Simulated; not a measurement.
# NdMnAsO: parallel and opposed starts, part 2 of 3

Wanted: the moments of NdMnAsO and the energy of each order that was tried.

Plane-wave spin-polarised DFT; first run at PBE with U = 6 eV on Nd f; each input names its own settings.

So far, largest site moment (μB): step 2 (start 1: ferro ++++) 3.75.

In doubt: a part-filled 4f shell, where there is one, can sit in one of many states, so energies may not be the lowest and differences between runs may mislead.

### 3. Start 2: antiferro q=(0,1/2,1/2) +−+−+−+−

Level of this step: PBE with U = 6 eV on Nd f; plane-wave spin-polarised DFT, collinear, default PAW files, self-consistent single point.

Wavevectors q are in fractions of the reciprocal vectors of the first cell as typed.

Opposed moments come next.

To compare like with like, the orbital state of the lowest run so far is carried over.

The cell is doubled to 16 atoms to hold this order.

File input.yaml:

```yaml
crystal:
  lattice:
    - [4.158591, 0.0, 0.0]
    - [0.0, 8.317182, 0.0]
    - [0.0, 4.158591, 9.159146]
  atoms:
    - { symbol: Nd, position: [0.0, 0.811912, 0.876176], spin: 3.0 }
    - { symbol: Nd, position: [0.0, 0.311912, 0.876176], spin: -3.0 }
    - { symbol: Nd, position: [0.5, 0.938088, 0.123824], spin: 3.0 }
    - { symbol: Nd, position: [0.5, 0.438088, 0.123824], spin: -3.0 }
    - { symbol: Mn, position: [0.5, 0.0, 0.5], spin: 3.5 }
    - { symbol: Mn, position: [0.5, 0.5, 0.5], spin: -3.5 }
    - { symbol: Mn, position: [0.0, 0.75, 0.5], spin: 3.5 }
    - { symbol: Mn, position: [0.0, 0.25, 0.5], spin: -3.5 }
    - { symbol: As, position: [0.0, 0.090706, 0.318588] }
    - { symbol: As, position: [0.0, 0.590706, 0.318588] }
    - { symbol: As, position: [0.5, 0.659294, 0.681412] }
    - { symbol: As, position: [0.5, 0.159294, 0.681412] }
    - { symbol: O, position: [0.5, 0.25, 0.0] }
    - { symbol: O, position: [0.5, 0.75, 0.0] }
    - { symbol: O, position: [0.0, 0.0, 0.0] }
    - { symbol: O, position: [0.0, 0.5, 0.0] }
magnetization:
  spin_polarized: true
kpoints:
  mp_grid: { grid: [8, 5, 4] }
hamiltonian:
  xc: pbe
  hubbard:
    occupation_matrices:
      a0_more:
        matrix:
          - [0.2866, 0.0, 0.0, 0.0, 0.4363, 0.0, 0.0]
          - [0.0, 0.5613, 0.4224, 0.0, 0.0, -0.2142, -0.1188]
          - [0.0, 0.4224, 0.5613, 0.0, 0.0, 0.1188, 0.2142]
          - [0.0, 0.0, 0.0, 0.0276, 0.0, 0.0, 0.0]
          - [0.4363, 0.0, 0.0, 0.0, 0.7233, 0.0, 0.0]
          - [0.0, -0.2142, 0.1188, 0.0, 0.0, 0.4444, 0.4185]
          - [0.0, -0.1188, 0.2142, 0.0, 0.0, 0.4185, 0.4444]
      a0_less:
        matrix:
          - [0.0083, 0.0, 0.0, 0.0, -0.0004, 0.0, 0.0]
          - [0.0, 0.0067, -0.0003, 0.0, 0.0, -0.0019, 0.0001]
          - [0.0, -0.0003, 0.0067, 0.0, 0.0, -0.0001, 0.0019]
          - [0.0, 0.0, 0.0, 0.018, 0.0, 0.0, 0.0]
          - [-0.0004, 0.0, 0.0, 0.0, 0.0094, 0.0, 0.0]
          - [0.0, -0.0019, -0.0001, 0.0, 0.0, 0.0115, -0.0006]
          - [0.0, 0.0001, 0.0019, 0.0, 0.0, -0.0006, 0.0115]
      a1_more:
        matrix:
          - [0.2866, 0.0, 0.0, 0.0, 0.4363, 0.0, 0.0]
          - [0.0, 0.5613, 0.4224, 0.0, 0.0, -0.2142, -0.1188]
          - [0.0, 0.4224, 0.5613, 0.0, 0.0, 0.1188, 0.2142]
          - [0.0, 0.0, 0.0, 0.0276, 0.0, 0.0, 0.0]
          - [0.4363, 0.0, 0.0, 0.0, 0.7233, 0.0, 0.0]
          - [0.0, -0.2142, 0.1188, 0.0, 0.0, 0.4444, 0.4185]
          - [0.0, -0.1188, 0.2142, 0.0, 0.0, 0.4185, 0.4444]
      a1_less:
        matrix:
          - [0.0083, 0.0, 0.0, 0.0, -0.0004, 0.0, 0.0]
          - [0.0, 0.0067, -0.0003, 0.0, 0.0, -0.0019, 0.0001]
          - [0.0, -0.0003, 0.0067, 0.0, 0.0, -0.0001, 0.0019]
          - [0.0, 0.0, 0.0, 0.018, 0.0, 0.0, 0.0]
          - [-0.0004, 0.0, 0.0, 0.0, 0.0094, 0.0, 0.0]
          - [0.0, -0.0019, -0.0001, 0.0, 0.0, 0.0115, -0.0006]
          - [0.0, 0.0001, 0.0019, 0.0, 0.0, -0.0006, 0.0115]
    sites:
      - { site: 0, l: f, u_eff: 6.0, starting_ns: [{ spin: up, occupation_matrix: a0_more }, { spin: down, occupation_matrix: a0_less }] }
      - { site: 1, l: f, u_eff: 6.0, starting_ns: [{ spin: up, occupation_matrix: a0_less }, { spin: down, occupation_matrix: a0_more }] }
      - { site: 2, l: f, u_eff: 6.0, starting_ns: [{ spin: up, occupation_matrix: a1_more }, { spin: down, occupation_matrix: a1_less }] }
      - { site: 3, l: f, u_eff: 6.0, starting_ns: [{ spin: up, occupation_matrix: a1_less }, { spin: down, occupation_matrix: a1_more }] }
scf:
  occupations: { method: fermi_dirac, width: 0.1 }
  lower_state_search: "off"
checkpoint:
  write: ground.run
  compress: false
  write_wavefunctions: false
  write_every: 100000
```

The run is started by

```
> dft run input.yaml --threads 4 --pin off --max-ram 8192MiB --backend cpu --events-out ev --progress --plain --runs-dir out
```

Numbers of over 12 decimals in the logs are rounded to 6 here.

Output:

```text
Warning: crystal.symmetry: narrowed to the stabiliser of the occupation matrices — unitary ops 4 → 2, anti-unitary 4 → 2; lowered by the specified shells (site 0, l: f), (site 1, l: f), (site 2, l: f), (site 3, l: f); largest admitted image defect 2.2e-16, smallest excluded 8.7e-1 — at a splitting's scale: the group the occupation matrices' own texture admits
[...]
Crystal: 16 atoms, lattice volume = 316.794 Å³
Basis set: ecut = 420 eV, 6139 PW (Γ)
Bands: 136, of which v1, the nominal top of the filled ones, is band 100 counted from 1 (99 counted from 0)
Symmetry: 2 space group operations
k-points: 82 of 160
[...]
Starting moments: Σ|m| = 26 μB on 8 of 16 sites
[...]
SCF iter   1: F=—  HF=-66700.185339 eV  |F-HF|=—  |Δ(HF+E_count)|=         —  Δρ=2.72e-1 (↑2.72e-1 ↓2.72e-1)  dr2=2.32e3  dr2_m=4.71e1  M=0.000 μB ∫|m|=14.122 μB  β_m=0.30  ethr=3.10e-3  ⟨swp⟩=7.4  Hψ=47691  notcnv=0  defer=108
[...]
SCF iter  13: F=—  HF=-66627.221160 eV  |F-HF|=—  |Δ(HF+E_count)|=   6.53e-2  Δρ=1.42e-3 (↑1.42e-3 ↓1.42e-3)  dr2=1.38e-2  dr2_m=4.68e-3  M=0.000 μB ∫|m|=28.598 μB  β_m=0.30  ethr=1.53e-5  ⟨swp⟩=2.1  Hψ=12120  notcnv=0  defer=473
[...]
spin-set hold released at iteration 13 (site moments contracting): the magnetisation degrees of freedom join the quasi-Newton model from the next iteration; the mixer history was flushed
SCF iter  14: F=—  HF=-66627.278019 eV  |F-HF|=—  |Δ(HF+E_count)|=   5.69e-2  Δρ=1.87e-3 (↑1.87e-3 ↓1.87e-3)  dr2=1.01e-2  dr2_m=9.40e-3  M=0.000 μB ∫|m|=28.670 μB  β_m=0.55  ethr=6.92e-6  ⟨swp⟩=2.0  Hψ=17413  notcnv=0  defer=473
[...]
SCF iter  38: F=-66627.346621 eV  HF=-66627.346621 eV  |F-HF|=9.70e-8  |Δ(HF+E_count)|=   2.86e-6  Δρ=1.03e-6 (↑1.03e-6 ↓1.03e-6)  dr2=1.05e-9  dr2_m=1.47e-9  M=0.000 μB ∫|m|=28.939 μB  ethr=1.00e-12  ⟨swp⟩=6.9  Hψ=33319  notcnv=0
SCF 1 converged in 38 iterations: F = -66627.346621 eV  dr2 = 1.05e-9
[...]
SCF converged after 38 iterations
Magnetization: 0.0000 μB (100.0000 up, 100.0000 down)
Absolute magnetization: 28.9519 μB (∫|ρ↑−ρ↓|, with the PAW one-centre terms)
[...]
Per-site moments (μB) at R_I (Å): [(2.883336, 0.976998), (-2.883336, 0.976998), (2.883336, 0.976998), (-2.883336, 0.976998), (3.773396, 1.097925), (-3.773396, 1.097925), (3.773396, 1.097925), (-3.773396, 1.097925), (0.00388345, 1.097925), (-0.00388345, 1.097925), (0.00388345, 1.097925), (-0.00388345, 1.097925), (0.013821, 0.976998), (-0.013821, 0.976998), (-0.013821, 0.976998), (0.013821, 0.976998)]
Free energy (F): -66627.346621 eV
[...]
Internal energy: -66627.199926 eV  (E = F + TS)
E sigma→0 (E₀):  -66627.273274 eV
Entropy (-TS):   -0.146694 eV (-9.168 meV/atom)
Fermi energy:    11.391829 eV
[...]
--- Specified on-site occupations, and those of the state reported ---
  electrons in the specified blocks: 12.4840 specified, 12.4739 found
  site 0 (l=f) ↑: largest change of an orbital's occupation 0.0104; electrons 3.0489 specified, 3.0418 found; spectral distance 0.0040
[...]
site 1 (l=f) ↓: largest change of an orbital's occupation 0.0104; electrons 3.0489 specified, 3.0418 found; spectral distance 0.0040
[...]
Occupation matrices written to <dir>
```

Elapsed: 5.1 min, on 4 threads of Arm Neoverse V1, shared host; peak memory 5.3 GiB.

Site moment by atom:

```csv
atom,site moment (μB)
Nd1,2.88
Nd2,-2.88
Nd3,2.88
Nd4,-2.88
Mn5,3.77
Mn6,-3.77
Mn7,3.77
Mn8,-3.77
As9,0.00
As10,0.00
As11,0.00
As12,0.00
O13,0.01
O14,-0.01
O15,-0.01
O16,0.01
```

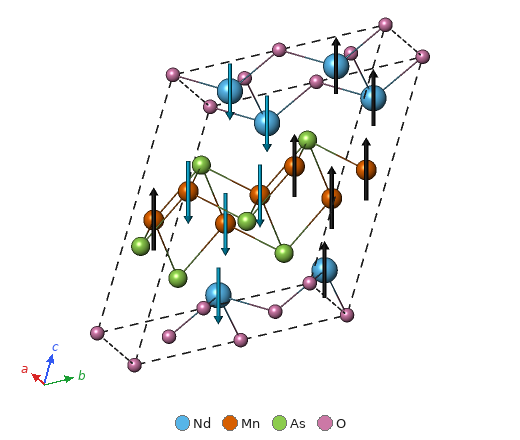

Site moment as arrows, the longest 3.77 μB. Up and down stand for the sign. Arrows give size and sign along the axis of quantisation, drawn up and down the page. The two directions have two colours. Bonds to atoms that aren't drawn are left out. Some periodic images of atoms are drawn too.

The run ends antiferromagnetic, with moments up to 3.77 μB, 59.2 meV an atom below the first run in free energy.

### 4. Order 3, typed as antiferro q=(1/2,1/2,0) +−+−+−+−

To compare like with like, the orbital state of the lowest run so far is carried over.

The cell is doubled to 16 atoms to hold this order.

This run holds the same structure in another cell (a 4.159 → 8.317 Å, b 8.317 → 5.881 Å, c 10.059 → 9.159 Å, α 65.6 → 90.0°, γ 90.0 → 45.0°).

File input.yaml:

```yaml
crystal:
  lattice:
    - [8.317182, 0.0, 0.0]
    - [4.158591, 4.158591, 0.0]
    - [0.0, 0.0, 9.159146]
  atoms:
    - { symbol: Nd, position: [0.75, 0.5, 0.876176], spin: 3.0 }
    - { symbol: Nd, position: [0.25, 0.5, 0.876176], spin: -3.0 }
    - { symbol: Nd, position: [0.25, 0.0, 0.123824], spin: 3.0 }
    - { symbol: Nd, position: [0.75, 0.0, 0.123824], spin: -3.0 }
    - { symbol: Mn, position: [0.0, 0.5, 0.5], spin: 3.5 }
    - { symbol: Mn, position: [0.5, 0.5, 0.5], spin: -3.5 }
    - { symbol: Mn, position: [0.0, 0.0, 0.5], spin: 3.5 }
    - { symbol: Mn, position: [0.5, 0.0, 0.5], spin: -3.5 }
    - { symbol: As, position: [0.75, 0.5, 0.318588] }
    - { symbol: As, position: [0.25, 0.5, 0.318588] }
    - { symbol: As, position: [0.25, 0.0, 0.681412] }
    - { symbol: As, position: [0.75, 0.0, 0.681412] }
    - { symbol: O, position: [0.0, 0.5, 0.0] }
    - { symbol: O, position: [0.5, 0.5, 0.0] }
    - { symbol: O, position: [0.0, 0.0, 0.0] }
    - { symbol: O, position: [0.5, 0.0, 0.0] }
magnetization:
  spin_polarized: true
kpoints:
  mp_grid: { grid: [4, 8, 4] }
hamiltonian:
  xc: pbe
  hubbard:
    occupation_matrices:
      a0_more:
        matrix:
          - [0.2887, 0.0005, 0.0022, -0.0006, 0.4394, -0.0012, -0.0013]
          - [0.0005, 0.559, 0.4234, -0.003, -0.0032, -0.2123, -0.1209]
          - [0.0022, 0.4234, 0.5628, -0.0013, 0.0017, 0.1193, 0.2122]
          - [-0.0006, -0.003, -0.0013, 0.0245, -0.0022, 0.0019, 0.0011]
          - [0.4394, -0.0032, 0.0017, -0.0022, 0.7186, 0.0006, -0.0013]
          - [-0.0012, -0.2123, 0.1193, 0.0019, 0.0006, 0.443, 0.4195]
          - [-0.0013, -0.1209, 0.2122, 0.0011, -0.0013, 0.4195, 0.4452]
      a0_less:
        matrix:
          - [0.0096, 0.0, 0.0003, -0.0005, -0.0006, 0.0, -0.0004]
          - [0.0, 0.007, -0.0003, 0.0001, 0.0001, -0.0019, 0.0002]
          - [0.0003, -0.0003, 0.007, -0.0002, 0.0, -0.0001, 0.0018]
          - [-0.0005, 0.0001, -0.0002, 0.0195, 0.0, 0.0, 0.0003]
          - [-0.0006, 0.0001, 0.0, 0.0, 0.0099, 0.0, 0.0]
          - [0.0, -0.0019, -0.0001, 0.0, 0.0, 0.0118, -0.0006]
          - [-0.0004, 0.0002, 0.0018, 0.0003, 0.0, -0.0006, 0.0119]
      a1_more:
        matrix:
          - [0.2887, 0.0005, 0.0022, -0.0006, 0.4394, -0.0012, -0.0013]
          - [0.0005, 0.559, 0.4234, -0.003, -0.0032, -0.2123, -0.1209]
          - [0.0022, 0.4234, 0.5628, -0.0013, 0.0017, 0.1193, 0.2122]
          - [-0.0006, -0.003, -0.0013, 0.0245, -0.0022, 0.0019, 0.0011]
          - [0.4394, -0.0032, 0.0017, -0.0022, 0.7186, 0.0006, -0.0013]
          - [-0.0012, -0.2123, 0.1193, 0.0019, 0.0006, 0.443, 0.4195]
          - [-0.0013, -0.1209, 0.2122, 0.0011, -0.0013, 0.4195, 0.4452]
      a1_less:
        matrix:
          - [0.0096, 0.0, 0.0003, -0.0005, -0.0006, 0.0, -0.0004]
          - [0.0, 0.007, -0.0003, 0.0001, 0.0001, -0.0019, 0.0002]
          - [0.0003, -0.0003, 0.007, -0.0002, 0.0, -0.0001, 0.0018]
          - [-0.0005, 0.0001, -0.0002, 0.0195, 0.0, 0.0, 0.0003]
          - [-0.0006, 0.0001, 0.0, 0.0, 0.0099, 0.0, 0.0]
          - [0.0, -0.0019, -0.0001, 0.0, 0.0, 0.0118, -0.0006]
          - [-0.0004, 0.0002, 0.0018, 0.0003, 0.0, -0.0006, 0.0119]
    sites:
      - { site: 0, l: f, u_eff: 6.0, starting_ns: [{ spin: up, occupation_matrix: a0_more }, { spin: down, occupation_matrix: a0_less }] }
      - { site: 1, l: f, u_eff: 6.0, starting_ns: [{ spin: up, occupation_matrix: a0_less }, { spin: down, occupation_matrix: a0_more }] }
      - { site: 2, l: f, u_eff: 6.0, starting_ns: [{ spin: up, occupation_matrix: a1_more }, { spin: down, occupation_matrix: a1_less }] }
      - { site: 3, l: f, u_eff: 6.0, starting_ns: [{ spin: up, occupation_matrix: a1_less }, { spin: down, occupation_matrix: a1_more }] }
scf:
  occupations: { method: fermi_dirac, width: 0.1 }
  lower_state_search: "off"
checkpoint:
  write: ground.run
  compress: false
  write_wavefunctions: false
  write_every: 100000
```

Output:

```text
[...]
SCF iter  46: F=—  HF=-66627.538539 eV  |F-HF|=—  |Δ(HF+E_count)|=   1.64e-4  Δρ=3.58e-6 (↑3.58e-6 ↓3.58e-6)  dr2=3.10e-8  dr2_m=1.66e-8  M=0.000 μB ∫|m|=28.911 μB  β_m=0.79  ethr=3.46e-12  ⟨swp⟩=8.9  Hψ=37040  notcnv=0
SCF iter  47: F=—  HF=-66627.538821 eV  |F-HF|=—  |Δ(HF+E_count)|=   2.83e-4  Δρ=1.54e-5 (↑1.54e-5 ↓1.54e-5)  dr2=2.82e-7  dr2_m=3.40e-7  M=0.000 μB ∫|m|=28.911 μB  β_m=0.98  ethr=3.46e-12  ⟨swp⟩=9.7  Hψ=45664  notcnv=0  recentre
Error: SIGTERM received: cancelled by the caller after 47 completed SCF iterations
```

The job ended after 5.6 min (4 threads; peak memory 4.6 GiB).

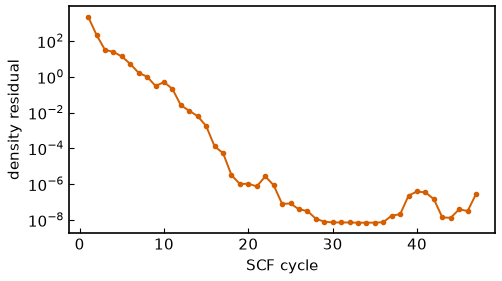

Residual by cycle in this run.

The run was cut off at its time limit.

After 47 cycles the residual stands at 2.8e-7.

The program's message: “Error: SIGTERM received: cancelled by the caller after 47 completed SCF iterations”

### 5. Start 4: antiferro q=(0,0,1/2) +−+−+−+−

The shells start from the occupation matrices of the lowest run so far, in the hope that the orders share one orbital state.

The cell is doubled to 16 atoms to hold this order.

This run holds the same structure in another cell (b 8.317 → 4.159 Å, c 10.059 → 18.318 Å, α 65.6 → 90.0°).

input.yaml, the sections that differ from step 4:

```yaml
crystal:
  lattice:
    - [4.158591, 0.0, 0.0]
    - [0.0, 4.158591, 0.0]
    - [0.0, 0.0, 18.318292]
  atoms:
    - { symbol: Nd, position: [0.0, 0.5, 0.438088], spin: 3.0 }
    - { symbol: Nd, position: [0.0, 0.5, 0.938088], spin: -3.0 }
    - { symbol: Nd, position: [0.5, 0.0, 0.061912], spin: 3.0 }
    - { symbol: Nd, position: [0.5, 0.0, 0.561912], spin: -3.0 }
    - { symbol: Mn, position: [0.5, 0.5, 0.25], spin: 3.5 }
    - { symbol: Mn, position: [0.5, 0.5, 0.75], spin: -3.5 }
    - { symbol: Mn, position: [0.0, 0.0, 0.25], spin: 3.5 }
    - { symbol: Mn, position: [0.0, 0.0, 0.75], spin: -3.5 }
    - { symbol: As, position: [0.0, 0.5, 0.159294] }
    - { symbol: As, position: [0.0, 0.5, 0.659294] }
    - { symbol: As, position: [0.5, 0.0, 0.340706] }
    - { symbol: As, position: [0.5, 0.0, 0.840706] }
    - { symbol: O, position: [0.5, 0.5, 0.0] }
    - { symbol: O, position: [0.5, 0.5, 0.5] }
    - { symbol: O, position: [0.0, 0.0, 0.0] }
    - { symbol: O, position: [0.0, 0.0, 0.5] }
kpoints:
  mp_grid: { grid: [8, 8, 2] }
# magnetization, hamiltonian, scf, checkpoint: as in step 4
```

Output:

```text
[...]
SCF iter  28: F=—  HF=-66626.382674 eV  |F-HF|=—  |Δ(HF+E_count)|=   1.72e-6  Δρ=2.41e-5 (↑2.15e-5 ↓2.41e-5)  dr2=2.65e-5  dr2_m=1.35e-7  M=0.001 μB ∫|m|=28.997 μB  β_m=0.83  ethr=7.72e-10  ⟨swp⟩=2.1  Hψ=30933  notcnv=0  defer=674  recentre
SCF iter  29: F=—  HF=-66626.382677 eV  |F-HF|=—  |Δ(HF+E_count)|=   2.41e-6  Δρ=1.24e-5 (↑1.24e-5 ↓1.21e-5)  dr2=7.63e-6  dr2_m=3.62e-8  M=-0.000 μB ∫|m|=28.998 μB  β_m=0.84  ethr=7.72e-10  ⟨swp⟩=2.1  Hψ=30921  notcnv=0  defer=674
Error: SIGTERM received: cancelled by the caller after 29 completed SCF iterations
```

It took 5.4 min on 4 threads; peak memory 4.9 GiB.

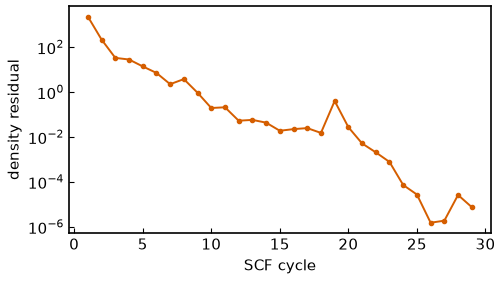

Residual by cycle in this run.

The run was cut off at its time limit.

After 29 cycles the residual stands at 7.6e-6.

The program's message: “Error: SIGTERM received: cancelled by the caller after 29 completed SCF iterations”

(Continued in part 3 of 3.)

[Logs and program files are shortened in this print: banners, set-up blocks, solver, clock and traceback lines can be left out without a mark of their own.]

[Logs are printed without paths, hosts, clocks, repeated set-up lines and the standing remarks that a program may print on its own settings, such as how far it seeks lower states.]

[Hosts, paths, dates, database ids (printed as entryN), source tags and the programs' standing remarks are cut or masked in the printed files.]

[Where a cell is said to come from a database of computed structures, the database is the Materials Project.]
